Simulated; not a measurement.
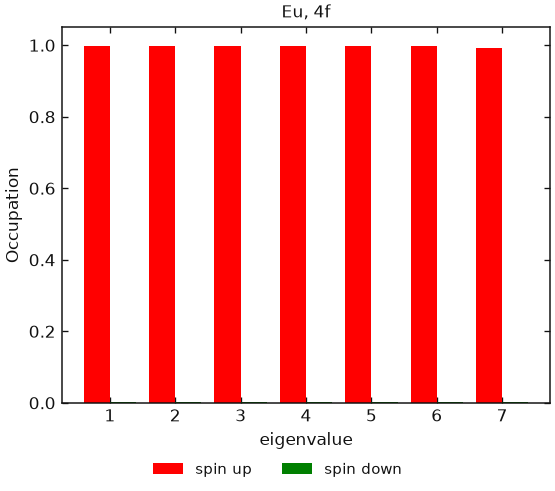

Eigenvalues of the local occupation matrix of the f shell (Löwdin-orthogonalised atomic projectors).

System: SrEuTiNbO$_{6}$, space group F-43m (No. 216), 10 atoms in the cell.

```cif
data_structure
_symmetry_space_group_name_H-M 'P 1'
_symmetry_Int_Tables_number 1
_cell_length_a 5.7021
_cell_length_b 5.7021
_cell_length_c 5.7021
_cell_angle_alpha 60.000
_cell_angle_beta 60.000
_cell_angle_gamma 60.000
_cell_volume 131.10
loop_
_atom_site_label
_atom_site_type_symbol
_atom_site_fract_x
_atom_site_fract_y
_atom_site_fract_z
_atom_site_occupancy
Eu1 Eu 0.25000 0.25000 0.25000 1
Nb1 Nb 0.00000 0.00000 0.00000 1
O1 O 0.74740 0.25260 0.25260 1
O2 O 0.25260 0.74740 0.74740 1
O3 O 0.25260 0.74740 0.25260 1
O4 O 0.74740 0.25260 0.74740 1
O5 O 0.25260 0.25260 0.74740 1
O6 O 0.74740 0.74740 0.25260 1
Sr1 Sr 0.75000 0.75000 0.75000 1
Ti1 Ti 0.50000 0.50000 0.50000 1
```

DFT PBE+U, scalar-relativistic, plane waves, PAW, Ueff = 6 eV on Eu f; Ueff = 4 eV on Ti d, spin-polarised, 4×4×4 k mesh, 420 eV cutoff, Gaussian smearing of 0.1 eV.

What configuration do these occupations show?

Answer. Counting eigenvalues over 0.6 as filled, Eu has 7 filled f states (f⁷), 7 up and 0 down; the eigenvalues sum to 7.0.

The run may have settled in a state above the lowest, so this need not be the ground state. The atoms aren't at rest in this cell (largest force 0.5 eV/Å), so the relaxed material can differ. The k mesh is coarse for this system. Spin-orbit coupling is left out, which matters for Eu. Open shells can settle in several states, and this one need not be the lowest.

The PBE+U single point behind this (10 atoms in its input) took 5.1 s of wall time on 8 threads of Arm Neoverse V1, with a peak memory of 0.82 GiB. Command: `dft run input.yaml --threads 8 --pin off --max-ram 14336MiB --backend cpu --events-out ev --progress --plain --runs-dir out`. The host was shared, and the program was a development build.
